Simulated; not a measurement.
**Lu2Ga8Co: single-point calculation**

Lu2Ga8Co (P4/mmm, 11 atoms in the cell), computed with DFT, PBE, plane waves, PAW, no spin polarisation.

The structure derives from a Materials Project entry. Figures and captions count atoms from 1; the log counts them from 0 in places.

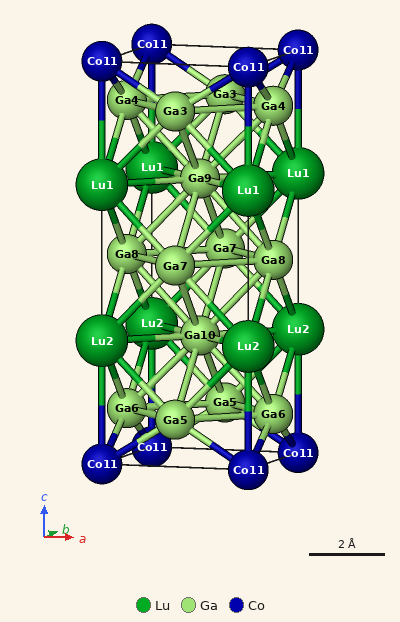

Figure 1. The structure (ball-and-stick view of the cell of the calculation, seen slightly off an axis; atoms are numbered from 1 in the order of the input). Near neighbours in the crystal (not all of them lie inside the picture): Lu has 1 Co at 3.33 Å and 12 Ga at 2.92 to 2.95 Å; Ga has 2 Co at 2.43 Å, 7 Ga at 2.55 to 2.93 Å and 2 Lu at 2.92 Å; Ga has 8 Ga at 2.91 to 2.96 Å and 4 Lu at 2.93 to 2.95 Å; Co has 8 Ga at 2.43 Å and 2 Lu at 3.33 Å.

Key numbers:

```tsv
quantity	value
outcome	converged
space group (tolerance 0.01 Å)	P4/mmm (123)
electrons treated	171
free energy	−64859.9134 eV
Fermi energy	13.604 eV
gap on the k-point mesh	none (metallic)
pressure	3.83 GPa
largest force (length of the vector)	0.305 eV/Å
hardware	2 threads of Arm Neoverse N1, 54 GiB of memory available, shared host
wall time	21 s (CPU time 41 s)
peak memory	0.64 GiB
```

Notes:

These settings are looser than, or depart from, a standard set-up, so the numbers are not reference values for this system. The k-point mesh is coarse (a preliminary or cheap run), so energies and forces are approximate. The run has no spin polarisation, so a magnetic state may lie lower.

Input file:
```yaml
crystal:
  lattice:
    - [4.14574364, 0.0, 0.0]
    - [0.0, 4.14574364, 0.0]
    - [0.0, 0.0, 10.87223199]
  atoms:
    - { symbol: Lu, position: [0.0, 0.0, 0.69368942] }
    - { symbol: Lu, position: [0.0, 0.0, 0.30631058] }
    - { symbol: Ga, position: [0.5, 0.0, 0.88273251] }
    - { symbol: Ga, position: [0.0, 0.5, 0.88273251] }
    - { symbol: Ga, position: [0.5, 0.0, 0.11726749] }
    - { symbol: Ga, position: [0.0, 0.5, 0.11726749] }
    - { symbol: Ga, position: [0.5, 0.0, 0.5] }
    - { symbol: Ga, position: [0.0, 0.5, 0.5] }
    - { symbol: Ga, position: [0.5, 0.5, 0.69485226] }
    - { symbol: Ga, position: [0.5, 0.5, 0.30514774] }
    - { symbol: Co, position: [0.0, 0.0, 0.0] }
basis:
  ecutwfc: 420
kpoints:
  mp_grid: { grid: [4, 4, 2] }
hamiltonian:
  xc: pbe
scf:
  occupations: { method: gaussian, width: 0.1 }
output:
  forces: true
  stress: true
  eigenvalues: true
```

Launched with:
```bash
dft run input.yaml --threads 2 --pin off --max-ram 5120MiB --backend cpu --events-out ev --progress --plain --runs-dir out
```

The program's output:
```
Engine: dft, aarch64-unknown-linux-gnu
Pseudopotentials: kind: paw
Pseudopotential: Lu, paw, valence charge 25, recommended cutoff 420 eV (normal), Lu.paw
Pseudopotential: Ga, paw, valence charge 13, recommended cutoff 420 eV (normal), Ga.paw
Pseudopotential: Co, paw, valence charge 17, recommended cutoff 420 eV (normal), Co.paw
Functional definition: PBE
  parameter kappa = 0.804
  parameter beta = 0.06672455060314922
  exchange = pbe_x(kappa = kappa, mu = beta*pi^2/3)
  correlation = pbe_c(beta = beta)
Crystal: 11 atoms, lattice volume = 186.863 Å³
Basis set: ecut = 420 eV, 3621 PW (Γ), exchange–correlation on 60×60×150 points (8 copies of the dense FFT grid, shifted against one another)
Bands: 103, of which v1, the nominal top of the filled ones, is band 86 counted from 1 (85 counted from 0)
Symmetry: 16 space group operations
Space group: P4/mmm (ITA 123), of the structure as read, at distance tolerance 5.7e-5 Å
k-points: 12 of 32
Non-local potential: Lu, projectors of the file, l = 0: 3, l = 1: 2, l = 2: 2, l = 3: 3
Non-local potential: Ga, projectors of the file, l = 0: 2, l = 1: 2, l = 2: 3, l = 3: 1
Non-local potential: Co, projectors of the file, l = 0: 3, l = 1: 2, l = 2: 3, l = 3: 1
PAW form: soft (Blöchl's): semilocal exchange-correlation on the pseudo side does not see the compensation charge
PAW one-centre angular grid: Lu, 590 points (default); XC on 64 Gauss nodes
PAW one-centre angular grid: Ga, 590 points (default); XC on 64 Gauss nodes
PAW one-centre angular grid: Co, 590 points (default); XC on 64 Gauss nodes
Initial density: superposition of atomic densities (neutral atoms: chi_scale 0, normalization atom), corrected by the library's trained network
Initial wavefunctions: pseudopotential atomic-orbital guess
Functional: x = pbe(κ = 0.804, μ = 0.2195149727645171), c = pbe(β = 0.06672455060314922)
SCF iter   1: F=—  HF=-64859.932335 eV  |F-HF|=—  |Δ(HF+E_count)|=         —  Δρ=9.83e-3  dr2=2.69e-1  ethr=1.77e-3  ⟨swp⟩=6.3  Hψ=5471  notcnv=0  defer=18
preconditioner: auto → Kerker (q_TF=auto, 2.688 Å⁻¹)  [metal: Δε(μ)=0.044 eV  Ē_g=14.612 eV  σ=0.100 eV  W_gap=0.24  n_scr=56 (ndim 8)  ℏωp=34.3 eV  f_vac=0.006  D(μ)=4.95/eV (n_scr^D=30)]
SCF iter   2: F=—  HF=-64859.920884 eV  |F-HF|=—  |Δ(HF+E_count)|=   1.15e-2  Δρ=4.28e-3  dr2=8.44e-2  ethr=1.57e-4  ⟨swp⟩=2.1  Hψ=2215  notcnv=0  defer=21
SCF iter   3: F=—  HF=-64859.917211 eV  |F-HF|=—  |Δ(HF+E_count)|=   3.67e-3  Δρ=1.34e-3  dr2=1.16e-2  ethr=4.94e-5  ⟨swp⟩=2.0  Hψ=1545  notcnv=0  defer=21
SCF iter   4: F=—  HF=-64859.914131 eV  |F-HF|=—  |Δ(HF+E_count)|=   3.08e-3  Δρ=7.95e-4  dr2=3.32e-3  ethr=6.77e-6  ⟨swp⟩=2.6  Hψ=2095  notcnv=0  defer=21
SCF iter   5: F=—  HF=-64859.913538 eV  |F-HF|=—  |Δ(HF+E_count)|=   5.93e-4  Δρ=2.62e-4  dr2=3.92e-4  ethr=1.94e-6  ⟨swp⟩=2.0  Hψ=1856  notcnv=0  defer=29
SCF iter   6: F=—  HF=-64859.913485 eV  |F-HF|=—  |Δ(HF+E_count)|=   5.33e-5  Δρ=1.14e-4  dr2=5.58e-5  ethr=2.29e-7  ⟨swp⟩=2.0  Hψ=2144  notcnv=0  defer=29
SCF iter   7: F=—  HF=-64859.913424 eV  |F-HF|=—  |Δ(HF+E_count)|=   6.06e-5  Δρ=7.56e-5  dr2=1.42e-5  ethr=3.26e-8  ⟨swp⟩=2.0  Hψ=2022  notcnv=0  defer=29
SCF iter   8: F=—  HF=-64859.913423 eV  |F-HF|=—  |Δ(HF+E_count)|=   9.66e-7  Δρ=3.45e-5  dr2=3.93e-6  ethr=8.30e-9  ⟨swp⟩=3.0  Hψ=2450  notcnv=0  defer=29
SCF iter   9: F=—  HF=-64859.913422 eV  |F-HF|=—  |Δ(HF+E_count)|=   6.50e-7  Δρ=1.73e-5  dr2=4.63e-7  ethr=2.30e-9  ⟨swp⟩=2.2  Hψ=2150  notcnv=0  defer=29
SCF iter  10: F=-64859.913422 eV  HF=-64859.913422 eV  |F-HF|=3.66e-8  |Δ(HF+E_count)|=   5.72e-8  Δρ=3.69e-6  dr2=4.23e-8  ethr=5.85e-11  ⟨swp⟩=13.2  Hψ=8409  notcnv=0
SCF 1 converged in 10 iterations: F = -64859.913422 eV  dr2 = 4.23e-8
  greatest PAW one-centre occupation: 1.000 electrons in one spin orbital (limit 2), on the Co atom at site 10 (counted from 0), in its partial waves of l = 1
```

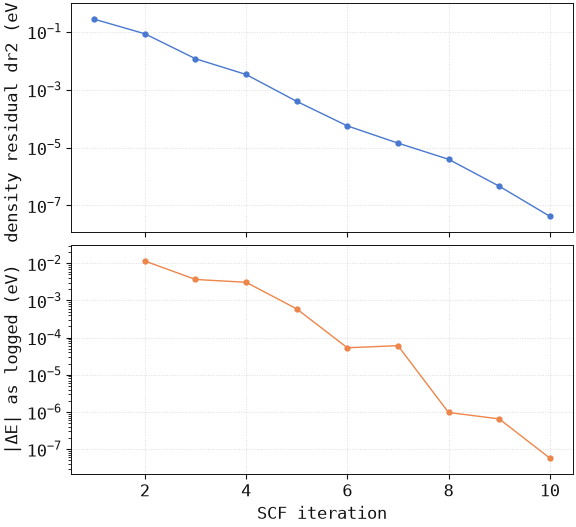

Figure 2. Convergence of the self-consistent field: density residual dr2 and size of the energy change against the SCF iteration. The residual falls at every step.

```
SCF converged after 10 iterations
Free energy (F): -64859.913422 eV
Harris-Foulkes:  -64859.913422 eV  (|F-HF|=3.66e-8)
Internal energy: -64859.888881 eV  (E = F + TS)
E sigma→0 (E₀):  -64859.901152 eV
Entropy (-TS):   -0.024541 eV (-2.231 meV/atom)
Fermi energy:    13.603662 eV
--- Per-component energies (eV) ---
  E_band       = -226.624466
  E_kinetic    = 2234.868479
  E_local      = -30160.206281  (includes V_loc(G=0)·N_el)
  E_nonlocal   = 4986.847203
  E_hartree    = 13479.459854
  E_xc         = -1160.686192
  E_vxc        = -1201.945220  (∫ρ·V_xc dr)
  E_paw        = -32156.818260  (= ΣΔE_a)
  E_vpaw       = -3045.096990  (= ΣTr[D̂ρ^β])
  E_aug_tail   = -0.000725  (compensation charges beyond the density's cutoff)
  E_ewald      = -22083.352959
  E_smearing   = -0.024541  (= −TS)
  E_closure    = -0.000000  (closes the sum)
  Σ components = -64859.913422   (vs F -64859.913422, Δ=0.00e0)
--- Forces (eV/Å), atoms counted from 1 ---
  atom   1  Lu     0.00000000     0.00000000     0.14523647
  atom   2  Lu     0.00000000     0.00000000    -0.14523647
  atom   3  Ga     0.00000000     0.00000000    -0.30498420
  atom   4  Ga     0.00000000     0.00000000    -0.30498420
  atom   5  Ga     0.00000000     0.00000000     0.30498420
  atom   6  Ga     0.00000000     0.00000000     0.30498420
  atom   7  Ga     0.00000000     0.00000000     0.00000000
  atom   8  Ga     0.00000000    -0.00000000     0.00000000
  atom   9  Ga     0.00000000     0.00000000    -0.06139385
  atom  10  Ga     0.00000000     0.00000000     0.06139385
  atom  11  Co    -0.00000000     0.00000000     0.00000000
  max |Σ_I F_I| component: 1.26e-29 eV/Å
--- Stress (GPa, compression-positive) ---
        3.942710       0.000000       0.000000
        0.000000       3.942710       0.000000
        0.000000       0.000000       3.616572
  P = ⅓ Tr σ = 3.8340 GPa (38.340 kbar)
--- Band table (eV; the first three rows and the last of 12) ---
  k-point 0: bands = ["-81.0414", "-44.4071", "-44.4071", "-44.2563", "-42.3334", "-42.3330", "-13.1289", "-13.1021", "-13.0727", "-13.0727", "-13.0719", "-13.0719", "-1.5170", "-1.4521", "-1.4218", "-1.4218", "-1.4082", "-1.4064", "-1.3992", "-1.3986", "-1.3815", "-1.3722", "-1.3722", "-1.3538", "-1.2795", "-1.2599", "-1.2599", "-1.2285", "-1.2243", "-1.2239", "-1.2239", "-1.1995", "-1.1829", "-1.1737", "-1.1621", "-1.1621", "-1.1447", "-1.1356", "-1.1325", "-1.1316", "-1.1316", "-1.1295", "-1.1155", "-1.1155", "-1.1082", "-1.0320", "-1.0267", "-1.0153", "-1.0137", "-1.0137", "-0.9981", "-0.9580", "2.5201", "3.8696", "4.0797", "7.7704", "7.8292", "8.6306", "8.7789", "8.7965", "8.7965", "8.8003", "8.8003", "8.8033", "8.8033", "8.8194", "8.8194", "8.8201", "8.8208", "8.8217", "8.8225", "8.8459", "10.6928", "10.9912", "10.9912", "11.2727", "11.2848", "11.3856", "11.3856", "11.9287", "11.9287", "12.2088", "13.2324", "13.4179", "13.5983", "14.0385", "14.0385", "15.0191", "15.6918", "15.6918", "15.7460", "16.2412", "16.2412", "16.3893", "16.3948", "16.4934", "16.7764", "17.3348", "18.3197", "18.4638", "18.6518", "18.6518", "19.2132"]
  k-point 1: bands = ["-81.0414", "-44.4071", "-44.4071", "-44.2563", "-42.3334", "-42.3330", "-13.1285", "-13.1024", "-13.0727", "-13.0727", "-13.0719", "-13.0719", "-1.5133", "-1.4509", "-1.4374", "-1.4374", "-1.4144", "-1.4093", "-1.4024", "-1.3940", "-1.3893", "-1.3369", "-1.3050", "-1.3050", "-1.3047", "-1.3047", "-1.2844", "-1.2537", "-1.2532", "-1.2532", "-1.2012", "-1.1842", "-1.1837", "-1.1770", "-1.1725", "-1.1648", "-1.1648", "-1.1448", "-1.1262", "-1.1262", "-1.1111", "-1.1111", "-1.1070", "-1.0755", "-1.0755", "-1.0501", "-1.0339", "-1.0339", "-1.0267", "-1.0153", "-0.9981", "-0.9541", "2.7314", "3.0799", "5.4004", "5.9040", "8.6310", "8.7571", "8.7876", "8.7962", "8.7962", "8.8004", "8.8004", "8.8040", "8.8040", "8.8109", "8.8190", "8.8190", "8.8209", "8.8217", "8.8814", "9.7546", "10.4530", "10.6124", "10.9810", "10.9810", "11.4003", "11.4003", "11.9004", "11.9332", "11.9332", "12.2088", "12.3213", "12.7675", "14.0331", "14.0331", "14.7201", "15.1263", "15.2319", "15.3742", "15.3742", "16.3863", "16.4965", "16.8663", "16.8663", "16.9499", "17.5675", "17.6616", "17.7274", "18.2280", "18.3532", "18.4610", "18.4610"]
  k-point 2: bands = ["-81.0414", "-44.4073", "-44.4071", "-44.2563", "-42.3330", "-42.3326", "-13.1249", "-13.1026", "-13.1010", "-13.0989", "-13.0716", "-13.0708", "-1.4902", "-1.4152", "-1.4087", "-1.4024", "-1.3964", "-1.3730", "-1.3559", "-1.3548", "-1.3481", "-1.3456", "-1.3218", "-1.3147", "-1.2863", "-1.2790", "-1.2559", "-1.2517", "-1.2203", "-1.2171", "-1.1933", "-1.1873", "-1.1848", "-1.1808", "-1.1685", "-1.1638", "-1.1621", "-1.1508", "-1.1502", "-1.1427", "-1.1273", "-1.1227", "-1.1170", "-1.1141", "-1.1136", "-1.0867", "-1.0790", "-1.0664", "-1.0540", "-1.0497", "-1.0113", "-0.9829", "3.1111", "4.3878", "4.6769", "7.1727", "8.2036", "8.2975", "8.3797", "8.7074", "8.7864", "8.7925", "8.8023", "8.8116", "8.8149", "8.8159", "8.8173", "8.8175", "8.8189", "8.8243", "8.8471", "8.8605", "8.8892", "9.0361", "10.7261", "11.1839", "11.4666", "11.6413", "11.6607", "12.1847", "12.4466", "12.6325", "12.6842", "13.3157", "13.3236", "13.6389", "14.3764", "14.7121", "15.1111", "15.2613", "15.3114", "16.3161", "16.7604", "16.7671", "17.0819", "17.5305", "17.9025", "17.9094", "17.9326", "18.5636", "18.6140", "18.6292", "18.7900"]
  k-point 11: bands = ["-81.0414", "-44.4074", "-44.4074", "-44.2562", "-42.3318", "-42.3315", "-13.1222", "-13.1222", "-13.1179", "-13.1179", "-13.1127", "-13.0936", "-1.4533", "-1.4533", "-1.4413", "-1.4217", "-1.3254", "-1.3254", "-1.3023", "-1.3023", "-1.2985", "-1.2960", "-1.2875", "-1.2758", "-1.2758", "-1.2704", "-1.2608", "-1.2608", "-1.2537", "-1.2537", "-1.2468", "-1.2449", "-1.2155", "-1.2155", "-1.2023", "-1.1824", "-1.1792", "-1.1677", "-1.1677", "-1.1657", "-1.1493", "-1.1381", "-1.1345", "-1.1231", "-1.1231", "-1.0828", "-1.0628", "-1.0601", "-1.0601", "-1.0371", "-0.9832", "-0.9832", "6.4202", "6.4774", "6.4774", "6.8959", "7.4932", "7.4932", "8.2188", "8.2188", "8.2598", "8.7354", "8.7956", "8.8110", "8.8110", "8.8110", "8.8110", "8.8125", "8.8179", "8.8199", "8.8199", "8.8224", "8.8391", "8.8391", "8.8393", "9.3017", "9.9662", "10.0655", "10.9807", "10.9807", "11.0746", "11.9195", "12.3074", "12.3730", "12.3730", "12.7574", "12.7574", "12.9989", "14.6775", "15.5499", "16.3740", "16.3740", "16.4265", "16.7240", "17.4691", "17.7542", "17.8062", "18.9758", "18.9758", "19.5820", "19.6396", "20.3649", "20.7265"]
```
